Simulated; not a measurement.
**C₂H₆N₂Si: one molecule under many settings**

Aim: run C₂H₆N₂Si under a spread of inputs, and see what each costs and gives.

Computed with an electronic-structure code, Gaussian basis. Level: the settings change from run to run.

### 1 The relaxed structure

An earlier PBE0-D4 in a triple-zeta def2 set relaxation fixed the geometry.

SMILES `N[SiH]1C=CN1`, 11 atoms, charge 0, spin multiplicity 1.

Atoms are counted from 1 here; the program's logs count them from 0.

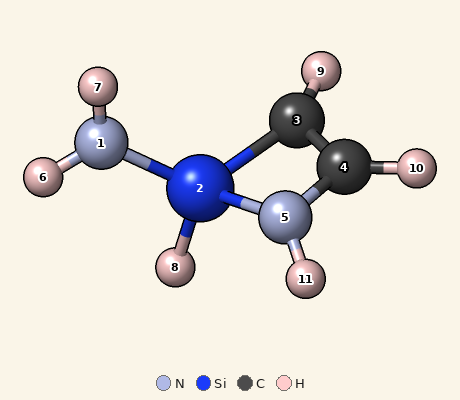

The geometry (nitrogen light blue, silicon blue, carbon dark grey, hydrogen pink); atoms are numbered from 1 in the order of the file.

### 2 LC-wPBE/pcseg-2

Options: finite nuclei.

in.yaml reads:

```yaml
crystal:
  periodic: [false, false, false]
  atoms:
    - {symbol: N, position_ang: [-0.171901, 0.802128, 1.874642]}
    - {symbol: Si, position_ang: [-0.292449, -0.223228, 0.529567]}
    - {symbol: C, position_ang: [-0.808620, 0.360386, -1.128722]}
    - {symbol: C, position_ang: [0.338913, -0.195912, -1.578423]}
    - {symbol: N, position_ang: [1.142216, -0.565902, -0.485855]}
    - {symbol: H, position_ang: [-0.204428, 0.459252, 2.818883]}
    - {symbol: H, position_ang: [0.182862, 1.741355, 1.813551]}
    - {symbol: H, position_ang: [-0.889740, -1.481484, 1.043807]}
    - {symbol: H, position_ang: [-1.592090, 0.823962, -1.703410]}
    - {symbol: H, position_ang: [0.677717, -0.362562, -2.600504]}
    - {symbol: H, position_ang: [1.682919, -1.414993, -0.562834]}
basis:
  gaussian: {orbitals: pcseg-2, nuclear_model: gaussian}
hamiltonian: {xc: {name: LC-wPBE}}
```

The run is started by

```bash
$ dft run in.yaml --threads 4 --pin off --events-out ev --progress --plain --max-ram 10444MiB
```

Log:

```text
Functional definition: LC-wPBE
  name "LC-wPBE"
  cite "Vydrov & Scuseria, J. Chem. Phys. 125, 234109 (2006) doi:10.1063/1.2409292"
  cite "Heyd & Scuseria, J. Chem. Phys. 120, 7274 (2004) doi:10.1063/1.1668634"
  cite "Ernzerhof & Perdew, J. Chem. Phys. 109, 3313 (1998) doi:10.1063/1.476928"
  cite "Perdew, Burke & Ernzerhof, Phys. Rev. Lett. 77, 3865 (1996) doi:10.1103/PhysRevLett.77.3865"
  parent pbe
  parameter omega = 0.4/bohr
  exchange = pbe_x_sr(omega) + exact_x_lr(omega)
  correlation = pbe_c
1194 factors; their error is unknown
394 factors; integrals over basis functions are off by at most 2.3e-5 eV
mean field evaluation 1: about -13017.8875 eV, gradient 6.7e1 eV
mean field evaluation 2: about -13020.5686 eV, gradient 5.5e1 eV
mean field evaluation 4: about -13026.4570 eV, gradient 2.5e0 eV
mean field evaluation 8: about -13026.4752 eV, gradient 5.9e-2 eV
mean field evaluation 16: about -13026.4039 eV, gradient 1.6e-4 eV
mean field -13026.40391169 eV, -478.7115141408 hartree, gradient 6.7e-5 eV, S^2 0.000000; 0 other end points of the search recorded, 0 dependent functions left out
reference -13026.40391170 eV, -478.7115141412 hartree; 23, 23 occupied and 215, 215 virtual orbitals, 1194 factors
Total energy: -13026.40391170 eV, -478.7115141412 hartree
```

It took 2.2 s on 4 threads, shared host.

### 3 r2SCAN/cc-pVTZ-DK

Set apart from the defaults: coordinates scaled by 1.25, a grid of angular degree 23.

in.yaml reads:

```yaml
crystal:
  periodic: [false, false, false]
  atoms:
    - {symbol: N, position_ang: [-0.214876, 1.002660, 2.343303]}
    - {symbol: Si, position_ang: [-0.365561, -0.279035, 0.661959]}
    - {symbol: C, position_ang: [-1.010776, 0.450483, -1.410903]}
    - {symbol: C, position_ang: [0.423641, -0.244890, -1.973029]}
    - {symbol: N, position_ang: [1.427771, -0.707378, -0.607318]}
    - {symbol: H, position_ang: [-0.255536, 0.574065, 3.523603]}
    - {symbol: H, position_ang: [0.228578, 2.176693, 2.266938]}
    - {symbol: H, position_ang: [-1.112175, -1.851855, 1.304758]}
    - {symbol: H, position_ang: [-1.990112, 1.029953, -2.129262]}
    - {symbol: H, position_ang: [0.847147, -0.453202, -3.250630]}
    - {symbol: H, position_ang: [2.103649, -1.768742, -0.703543]}
basis:
  gaussian: {orbitals: cc-pVTZ-DK, final_grid: {core_spheres: 8, valence_spheres: 7, degree: 23}}
hamiltonian: {xc: {name: r2SCAN}}
```

Same command.

Log:

```text
Functional definition: r2SCAN
  name "r2SCAN"
  cite "Furness, Kaplan, Ning, Perdew & Sun, J. Phys. Chem. Lett. 11, 8208 (2020) doi:10.1021/acs.jpclett.0c02405"
  cite "Furness, Kaplan, Ning, Perdew & Sun, J. Phys. Chem. Lett. 11, 9248 (2020) doi:10.1021/acs.jpclett.0c03077"
  parent r2scan
  parameter k0 = 0.174
  parameter k1 = 0.065
  parameter a1 = 4.9479
  exchange = r2scan_x(k0 = k0, k1 = k1, a1 = a1)
  correlation = r2scan_c
1315 factors; their error is unknown
mean field evaluation 1: about -13021.9011 eV, gradient 7.7e1 eV
mean field evaluation 2: about -12924.2297 eV, gradient 1.7e2 eV
mean field evaluation 4: about -13029.4153 eV, gradient 4.7e1 eV
mean field evaluation 8: about -13035.4562 eV, gradient 3.2e0 eV
mean field evaluation 16: about -13035.4373 eV, gradient 4.3e-3 eV
mean field -13035.43726687 eV, -479.0434838208 hartree, gradient 1.6e-5 eV, S^2 0.000000; 0 other end points of the search recorded, 0 dependent functions left out
reference -13035.43728122 eV, -479.0434843480 hartree; 23, 23 occupied and 215, 215 virtual orbitals, 1315 factors
Total energy: -13035.43728122 eV, -479.0434843480 hartree
Relativity: scalar
```

Run time: 2.2 s. Hardware: 4 threads, shared host.

### 4 PBE-QIDH/ANO-RCC-VTZP

in.yaml reads:

```yaml
crystal:
  periodic: [false, false, false]
  atoms:
    - {symbol: N, position_ang: [-0.171901, 0.802128, 1.874642]}
    - {symbol: Si, position_ang: [-0.292449, -0.223228, 0.529567]}
    - {symbol: C, position_ang: [-0.808620, 0.360386, -1.128722]}
    - {symbol: C, position_ang: [0.338913, -0.195912, -1.578423]}
    - {symbol: N, position_ang: [1.142216, -0.565902, -0.485855]}
    - {symbol: H, position_ang: [-0.204428, 0.459252, 2.818883]}
    - {symbol: H, position_ang: [0.182862, 1.741355, 1.813551]}
    - {symbol: H, position_ang: [-0.889740, -1.481484, 1.043807]}
    - {symbol: H, position_ang: [-1.592090, 0.823962, -1.703410]}
    - {symbol: H, position_ang: [0.677717, -0.362562, -2.600504]}
    - {symbol: H, position_ang: [1.682919, -1.414993, -0.562834]}
basis:
  gaussian: {orbitals: ANO-RCC-VTZP}
hamiltonian: {xc: {name: PBE-QIDH}}
```

The command is unchanged.

Log, cut to the lines that bear on the results:

```text
Functional definition: PBE-QIDH
  name "PBE-QIDH"
  cite "Brémond, Sancho-García, Pérez-Jiménez & Adamo, J. Chem. Phys. 141, 031101 (2014) doi:10.1063/1.4890314"
  cite "Perdew, Burke & Ernzerhof, Phys. Rev. Lett. 77, 3865 (1996) doi:10.1103/PhysRevLett.77.3865"
[...]
1391 factors; integrals over basis functions are off by at most 1.0e-3 eV
[...]
mean field -13029.98585529 eV, -478.8431481402 hartree, gradient 5.5e-6 eV, S^2 0.000000; 0 other end points of the search recorded, 0 dependent functions left out
9 core orbitals not correlated: weight in the atoms' cores, before any rotation towards them, 1.000 or more for the frozen orbitals, at most 0.000 for the correlated occupied ones
reference -13029.98587288 eV, -478.8431487866 hartree; 14, 14 occupied and 215, 215 virtual orbitals, 1391 factors
second order -26.54685534 eV of doubles, -0.00000000 eV of singles
Total energy: -13038.83482466 eV, -479.1683417665 hartree
Relativity: scalar
```

Run time: 11 s. Hardware: 4 threads, shared host; peak memory 0.74 GiB.

### 5 BLYP/def2-SVPD

Set apart from the defaults: atoms shaken by 0.08 Å, D4 dispersion, the search for lower states set to full.

in.yaml reads:

```yaml
crystal:
  periodic: [false, false, false]
  atoms:
    - {symbol: N, position_ang: [-0.126385, 0.804981, 1.761409]}
    - {symbol: Si, position_ang: [-0.428475, -0.205849, 0.677171]}
    - {symbol: C, position_ang: [-0.780752, 0.286291, -1.028462]}
    - {symbol: C, position_ang: [0.247222, -0.114302, -1.524348]}
    - {symbol: N, position_ang: [1.057791, -0.531636, -0.485402]}
    - {symbol: H, position_ang: [-0.111775, 0.449419, 2.825623]}
    - {symbol: H, position_ang: [0.192765, 1.712214, 1.804223]}
    - {symbol: H, position_ang: [-1.003873, -1.540228, 1.103405]}
    - {symbol: H, position_ang: [-1.821833, 0.890380, -1.741544]}
    - {symbol: H, position_ang: [0.674513, -0.310873, -2.649696]}
    - {symbol: H, position_ang: [1.734644, -1.449799, -0.515808]}
basis:
  gaussian: {orbitals: def2-SVPD}
hamiltonian: {xc: {name: BLYP}, dispersion: d4}
scf: {lower_state_search: full}
output: {forces: true}
```

Launched as before.

Log, cut to the lines that bear on the results:

```text
Functional definition: BLYP
  name "BLYP"
  cite "Becke, Phys. Rev. A 38, 3098 (1988) doi:10.1103/PhysRevA.38.3098"
  cite "Lee, Yang & Parr, Phys. Rev. B 37, 785 (1988) doi:10.1103/PhysRevB.37.785"
[...]
1300 factors; their error is unknown
[...]
mean field -13017.68179140 eV, -478.3909821321 hartree, gradient 1.4e-5 eV, S^2 0.000000; 0 other end points of the search recorded, 0 dependent functions left out
[...]
reference -13017.68217330 eV, -478.3909961670 hartree; 23, 23 occupied and 129, 129 virtual orbitals, 1300 factors
Total energy: -13018.23331617 eV, -478.4112502936 hartree
Atom 0 at    -0.126385     0.804981     1.761409 Å, force     0.550340     2.463179    10.916937 eV/Å
Atom 1 at    -0.428475    -0.205849     0.677171 Å, force    -0.268029    -6.818232    -7.370520 eV/Å
Atom 2 at    -0.780752     0.286291    -1.028462 Å, force   -15.241486     7.011152     0.636803 eV/Å
Atom 3 at     0.247222    -0.114302    -1.524348 Å, force    10.611099    -5.193821    -7.410955 eV/Å
Atom 4 at     1.057791    -0.531636    -0.485402 Å, force     3.671852    -3.225554     2.294733 eV/Å
Atom 5 at    -0.111775     0.449419     2.825623 Å, force    -0.135093     0.876476    -2.755793 eV/Å
Atom 6 at     0.192765     1.712214     1.804223 Å, force     0.913667     2.745533    -0.449986 eV/Å
Atom 7 at    -1.003873    -1.540228     1.103405 Å, force     0.092581     0.488920     0.248307 eV/Å
Atom 8 at    -1.821833     0.890380    -1.741544 Å, force     3.042766    -1.679833     2.127220 eV/Å
Atom 9 at     0.674513    -0.310873    -2.649696 Å, force    -1.176491     0.780143     2.146354 eV/Å
Atom 10 at     1.734644    -1.449799    -0.515808 Å, force    -2.061205     2.552037    -0.383100 eV/Å
Dipole moment:     0.053387     0.047391     0.572840 e Å
```

Wall time 2.1 s (4 threads, shared host).

Largest force 16.789 eV/Å, dipole 2.77 D.

(Part 1 of 2 ends here.)
